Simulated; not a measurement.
Run report: WS₂, single-point calculation (part 1 of 2)

System: WS₂ (slab, 12 atoms in the cell).
Method: DFT PBE+D3(BJ), scalar-relativistic, plane waves, PAW, spin-polarised.

The structure derives from an entry of the Crystallography Open Database. It belongs to a series of runs on one base structure; here: the slab alone at its places under the adsorbate. Figures and captions count atoms from 1; the log counts them from 0 in places.

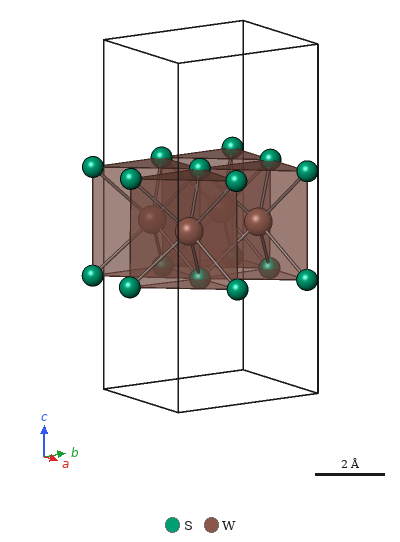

*The structure as given in the input (polyhedral view of the cell of the calculation, with the vacuum cut short, seen slightly off an axis; polyhedra are completed across the faces of the cell). An atom can appear more than once, as a periodic image.*

## Input file
```yaml
crystal:
  lattice:
    - [6.3192031849, 0.0, 0.0]
    - [-3.1596015924, 5.4725904898, 0.0]
    - [0.0, 0.0, 23.0923062672]
  atoms:
    - { symbol: S, position: [0.1675046569, 0.3350093137, 0.3901196584] }
    - { symbol: S, position: [0.1675046569, 0.8324953431, 0.3901196584] }
    - { symbol: S, position: [0.6666666667, 0.3333333333, 0.3891163349] }
    - { symbol: S, position: [0.6649906863, 0.8324953431, 0.3901196584] }
    - { symbol: W, position: [0.336901631, 0.1684508155, 0.4578987723], spin: 0.11 }
    - { symbol: W, position: [0.3333333333, 0.6666666667, 0.4587978125], spin: 0.15 }
    - { symbol: W, position: [0.8315491845, 0.1684508155, 0.4578987723], spin: 0.11 }
    - { symbol: W, position: [0.8315491845, 0.663098369, 0.4578987723], spin: 0.11 }
    - { symbol: S, position: [0.1639969865, 0.327993973, 0.5275034027] }
    - { symbol: S, position: [0.1639969865, 0.8360030135, 0.5275034027] }
    - { symbol: S, position: [0.6666666667, 0.3333333333, 0.5281292434] }
    - { symbol: S, position: [0.672006027, 0.8360030135, 0.5275034027] }
basis:
  ecutwfc: 420.0
  fft_grid_basis: typed
kpoints:
  mp_grid: { grid: [6, 6, 1] }
hamiltonian:
  xc: pbe
  dispersion: d3bj
  pseudopotentials: { kind: paw }
scf:
  occupations: { method: gaussian, width: 0.05 }
output:
  forces: true
  eigenvalues: true
  populations: true
  write_density: true
  volumetric_format: npy
efield:
  axis: 3
  dipole_correction: true
  ramp_width: 0.04
magnetization:
  spin_polarized: true
```

Run as:
```bash
dft run input.yaml --threads 4 --pin off --max-ram 8847MiB --backend cpu --events-out ev --progress --plain --runs-dir out
```

## Output
```
Engine: dft, aarch64-unknown-linux-gnu
Pseudopotentials: kind: paw
Pseudopotential: S, paw, valence charge 6, recommended cutoff 420 eV (normal), S.paw
Pseudopotential: W, paw, valence charge 14, recommended cutoff 420 eV (normal), W.paw
Functional definition: PBE
  parameter kappa = 0.804
  parameter beta = 0.06672455060314922
  exchange = pbe_x(kappa = kappa, mu = beta*pi^2/3)
  correlation = pbe_c(beta = beta)
Crystal: 12 atoms, lattice volume = 798.588 Å³
Basis set: ecut = 420 eV, 15593 PW (Γ), exchange–correlation on 90×90×320 points (8 copies of the dense FFT grid, shifted against one another)
Bands: 65, of which v1, the nominal top of the filled ones, is band 52 counted from 1 (51 counted from 0)
Symmetry: 6 space group operations
k-points: 7 of 36 (time reversal used)
Non-local potential: S, projectors of the file, l = 0: 2, l = 1: 2, l = 2: 2
Non-local potential: W, projectors of the file, l = 0: 3, l = 1: 2, l = 2: 2, l = 3: 1
PAW form: soft (Blöchl's): semilocal exchange-correlation on the pseudo side does not see the compensation charge
PAW one-centre angular grid: S, 110 points (default); XC on 64 Gauss nodes
PAW one-centre angular grid: W, 590 points (default); XC on 64 Gauss nodes
Initial density: superposition of atomic densities (neutral atoms: chi_scale 0, normalization atom)
Starting moments: Σ|m| = 0.48 μB on 4 of 12 sites
Initial wavefunctions: pseudopotential atomic-orbital guess
Functional: x = pbe(κ = 0.804, μ = 0.2195149727645171), c = pbe(β = 0.06672455060314922)
SCF iter   1: F=—  HF=-48771.389920 eV  |F-HF|=—  |Δ(HF+E_count)|=         —  Δρ=1.29e-2 (↑1.29e-2 ↓1.20e-2)  dr2=5.56e0  dr2_m=9.51e-3  M=0.000 μB ∫|m|=0.069 μB  β_m=0.30  ethr=3.10e-3  p=0.000 e·Å  D=8.13e-7 V/Å  ΔV_dip=-0.00 eV  dr2_dipole=6.16e-5  V_vac-E_F(+/−)=5.72/5.72 eV  ⟨swp⟩=10.5  Hψ=4341  notcnv=0
Mixer restart at iter 1: flushing history
efield: sawtooth ramp at fractional position 0.9386 (placed from the atoms, in the widest stretch of the axis that holds none; the zero of the levels goes with the place), width 0.0400; the density the first Hamiltonian is built on has a dipole p = 0.000 e·Å; the dipole correction subtracts the counter field D = 8.13e-7 V/Å, which shifts the + side's vacuum level by -0.00 eV against the − side's; the planar-averaged density in the ramp window peaks in size at 1.5e-6 e/Å³
preconditioner: auto → Resta (q_TF=auto, 1.942 Å⁻¹)  ε∞=2.6  [insulator: Δε(μ)=1.861 eV  Ē_g=8.780 eV  σ=0.050 eV  W_gap=1.00  n_scr=80 (ndim 8)  ℏωp=11.1 eV  f_vac=0.694  D(μ)=0.00/eV (n_scr^D=0)  ε∞_Penn≈2.6  vacuum switching on, ρ_ref=5.6e-3 e/Å³]
spin=Collinear: Resta preconditioning applied to the charge; magnetization (m = ρ↑ − ρ↓) channel mixes plain (no charge-response kernel on spin).
SCF iter   2: F=—  HF=-48769.615330 eV  |F-HF|=—  |Δ(HF+E_count)|=    1.77e0  Δρ=8.17e-3 (↑8.17e-3 ↓7.61e-3)  dr2=1.94e0  dr2_m=4.86e-3  M=0.000 μB ∫|m|=0.055 μB  β_m=0.30  ethr=3.10e-3  p=0.003 e·Å  D=6.20e-4 V/Å  ΔV_dip=-0.01 eV  dr2_dipole=6.73e-5  V_vac-E_F(+/−)=5.31/5.33 eV  ⟨swp⟩=2.0  Hψ=1465  notcnv=0  defer=84  κ⁻¹=1.0e0(r=1)
SCF iter   3: F=—  HF=-48768.701747 eV  |F-HF|=—  |Δ(HF+E_count)|=   9.14e-1  Δρ=2.95e-3 (↑2.84e-3 ↓2.95e-3)  dr2=2.09e-1  dr2_m=6.77e-4  M=0.000 μB ∫|m|=0.024 μB  β_m=0.30  ethr=1.86e-3  p=-0.004 e·Å  D=-8.25e-4 V/Å  ΔV_dip=0.02 eV  dr2_dipole=1.79e-4  V_vac-E_F(+/−)=4.83/4.81 eV  ⟨swp⟩=3.6  Hψ=2023  notcnv=0  defer=84
density mixer auto → msr1: gapped (density of states about μ 0.06 of a free-electron gas's, 80 screened modes)
SCF iter   4: F=—  HF=-48769.371775 eV  |F-HF|=—  |Δ(HF+E_count)|=   6.70e-1  Δρ=7.26e-4 (↑7.13e-4 ↓7.26e-4)  dr2=4.23e-2  dr2_m=1.67e-5  M=0.000 μB ∫|m|=0.007 μB  β_m=0.30  ethr=2.01e-4  p=0.014 e·Å  D=3.10e-3 V/Å  ΔV_dip=-0.07 eV  dr2_dipole=2.04e-3  V_vac-E_F(+/−)=4.82/4.89 eV  ⟨swp⟩=4.2  Hψ=2129  notcnv=0  defer=84
SCF iter   5: F=—  HF=-48769.380458 eV  |F-HF|=—  |Δ(HF+E_count)|=   8.68e-3  Δρ=6.05e-4 (↑6.00e-4 ↓6.05e-4)  dr2=1.26e-2  dr2_m=2.99e-6  M=0.000 μB ∫|m|=0.002 μB  β_m=0.60  ethr=4.07e-5  p=0.001 e·Å  D=1.65e-4 V/Å  ΔV_dip=-0.00 eV  dr2_dipole=6.08e-5  V_vac-E_F(+/−)=4.80/4.81 eV  ⟨swp⟩=2.0  Hψ=1276  notcnv=0  defer=84
SCF iter   6: F=—  HF=-48769.379179 eV  |F-HF|=—  |Δ(HF+E_count)|=   1.28e-3  Δρ=2.57e-4 (↑2.57e-4 ↓2.56e-4)  dr2=9.18e-3  dr2_m=3.52e-7  M=0.000 μB ∫|m|=0.001 μB  β_m=0.58  ethr=1.21e-5  p=0.013 e·Å  D=2.93e-3 V/Å  ΔV_dip=-0.07 eV  dr2_dipole=1.75e-3  V_vac-E_F(+/−)=4.73/4.80 eV  ⟨swp⟩=3.0  Hψ=1949  notcnv=0  defer=84
SCF iter   7: F=—  HF=-48769.378327 eV  |F-HF|=—  |Δ(HF+E_count)|=   8.53e-4  Δρ=5.22e-5 (↑5.14e-5 ↓5.22e-5)  dr2=1.61e-4  dr2_m=7.27e-8  M=0.000 μB ∫|m|=0.001 μB  β_m=0.68  ethr=8.83e-6  p=0.002 e·Å  D=5.23e-4 V/Å  ΔV_dip=-0.01 eV  dr2_dipole=1.34e-8  V_vac-E_F(+/−)=4.75/4.76 eV  ⟨swp⟩=2.0  Hψ=1090  notcnv=0  defer=84
SCF iter   8: F=—  HF=-48769.378364 eV  |F-HF|=—  |Δ(HF+E_count)|=   3.71e-5  Δρ=2.40e-5 (↑2.40e-5 ↓2.23e-5)  dr2=2.56e-5  dr2_m=1.92e-8  M=0.000 μB ∫|m|=0.000 μB  β_m=0.81  ethr=1.55e-7  p=0.002 e·Å  D=5.44e-4 V/Å  ΔV_dip=-0.01 eV  dr2_dipole=7.11e-7  V_vac-E_F(+/−)=4.74/4.75 eV  ⟨swp⟩=3.6  Hψ=2042  notcnv=0  defer=84
SCF iter   9: F=—  HF=-48769.378413 eV  |F-HF|=—  |Δ(HF+E_count)|=   4.92e-5  Δρ=4.55e-6 (↑4.55e-6 ↓4.24e-6)  dr2=1.37e-6  dr2_m=9.30e-10  M=0.000 μB ∫|m|=0.000 μB  β_m=0.84  ethr=2.46e-8  p=0.003 e·Å  D=5.90e-4 V/Å  ΔV_dip=-0.01 eV  dr2_dipole=3.26e-8  V_vac-E_F(+/−)=4.73/4.75 eV  ⟨swp⟩=2.0  Hψ=1414  notcnv=0  defer=84
SCF iter  10: F=—  HF=-48769.378414 eV  |F-HF|=—  |Δ(HF+E_count)|=   8.99e-7  Δρ=1.01e-6 (↑1.01e-6 ↓9.40e-7)  dr2=5.14e-8  dr2_m=1.54e-10  M=0.000 μB ∫|m|=0.000 μB  β_m=0.82  ethr=1.31e-9  p=0.003 e·Å  D=5.85e-4 V/Å  ΔV_dip=-0.01 eV  dr2_dipole=2.32e-10  V_vac-E_F(+/−)=4.73/4.75 eV  ⟨swp⟩=3.1  Hψ=1760  notcnv=0  defer=84
SCF iter  11: F=-48769.378414 eV  HF=-48769.378414 eV  |F-HF|=1.28e-8  |Δ(HF+E_count)|=   1.67e-8  Δρ=4.81e-7 (↑4.75e-7 ↓4.81e-7)  dr2=1.58e-8  dr2_m=1.76e-11  M=0.000 μB ∫|m|=0.000 μB  ethr=4.94e-11  p=0.003 e·Å  D=5.82e-4 V/Å  ΔV_dip=-0.01 eV  dr2_dipole=4.24e-10  V_vac-E_F(+/−)=4.73/4.75 eV  ⟨swp⟩=14.1  Hψ=5115  notcnv=0
SCF 1 converged in 11 iterations: F = -48769.378414 eV  dr2 = 1.58e-8
  greatest PAW one-centre occupation: 1.000 electrons in one spin orbital (limit 2), on the W atom at site 5 (counted from 0), in its partial waves of l = 0
```

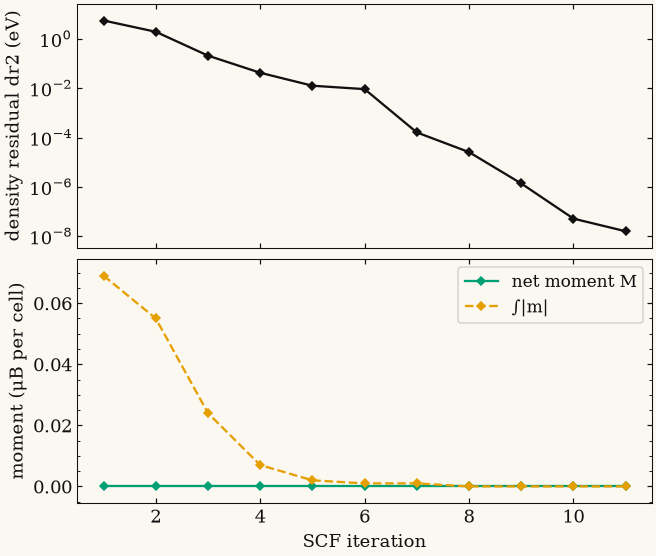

*Convergence of the self-consistent field: density residual dr2 and magnetic moment against the SCF iteration.*

The residual falls at every step. The net moment stays at 0.0 μB per cell, and ∫|m| falls to zero.

```
WARN: the starting moments were not kept: the SCF closed with an absolute magnetisation of 1.2e-5 μB, where they sum to 0.48 μB in size (4 sites). That is at most 0.1 of that sum. Measured as dr2_m measures the in/out step, that magnetisation stands 3.9e-12 eV from none, at or under the dr2_threshold of 1.0e-7 eV: it is no larger than a step whose dr2_m would equal this threshold. The system may hold no moment; this SCF shows only that its start led to no more than that. To try another start: raise the starting moments (crystal.atoms[].spin, magnetization.per_species, magnetization.initial_magnetization, or on a non-collinear deck that types none of these the spinor_matrix: blocks that start its atoms; where the total moment is fixed, keep their sum and leave initial_magnetization as it is; typed ones take the place of any that the run laid by itself, positive ones on a crystal's lanthanoids without a Hubbard term where scf.initial_density.shell_occupations: [] is typed) or, if the notice of its spin-set hold's release reads "site moments contracting" or "site moments show no strong build", lengthen the hold (scf.mixing.spin_hold: { on: { confirm: 4 } }). Each may lead to a state that holds a moment. A second SCF, from the converged charge density, with the starting moments and any scf.initial_density.shell_occupations laid on it anew, would have followed, and was not run: the deck does not ask for one (magnetization.retry_lost_moments is false, the default). To let it run, set magnetization.retry_lost_moments: true and run the deck again, where that key's refused combinations let it; where memory then withholds it, that run's warning says so.
SCF converged after 11 iterations
Magnetization: 0.0000 μB (52.0000 up, 52.0000 down)
Absolute magnetization: 0.0000 μB (∫|ρ↑−ρ↓|, with the PAW one-centre terms)
Spin contamination: 0.0000 ħ² per cell (⟨S²⟩ above its minimum at these occupations)
Per-site moments (μB) at R_I (Å): [(-6.186372579244107e-7, 0.9942457786853439), (-6.186372579375522e-7, 0.9942457786853441), (-4.420955443977012e-7, 0.9916889826965083), (-6.186372579475926e-7, 0.9942457786853441), (5.395473956257088e-7, 0.9916889826965088), (1.6636977492956181e-6, 0.9942457786853439), (5.395473956475463e-7, 0.9916889826965083), (5.395473956089638e-7, 0.9916889826965085), (-4.3071387518926554e-7, 1.0015627024194163), (-4.3071387518922303e-7, 1.001562702419416), (-2.379175282846881e-7, 1.0008555826627152), (-4.3071387520385224e-7, 1.001562702419416)]
Free energy (F): -48769.378414 eV
Harris-Foulkes:  -48769.378414 eV  (|F-HF|=1.28e-8)
Internal energy: -48769.378414 eV  (E = F + TS)
E sigma→0 (E₀):  -48769.378414 eV
Fermi energy:    -0.267847 eV
Dipole field:    D = 0.000596 V/Å  (p = 0.002631 e·Å, saw-weighted, corrected)
Work function:   Φ+ = 4.7327 eV   Φ− = 4.7465 eV
Levels:          The Fermi level and band energies are counted from a zero that moves with the ramp; work functions are not
```

Cost: the PBE+D3(BJ) single point behind this (12 atoms in its input) needed 25 s on 4 threads of Arm Neoverse V2, with a peak memory of 1.7 GiB. The host was shared, so the time is rough. The program was a development build.
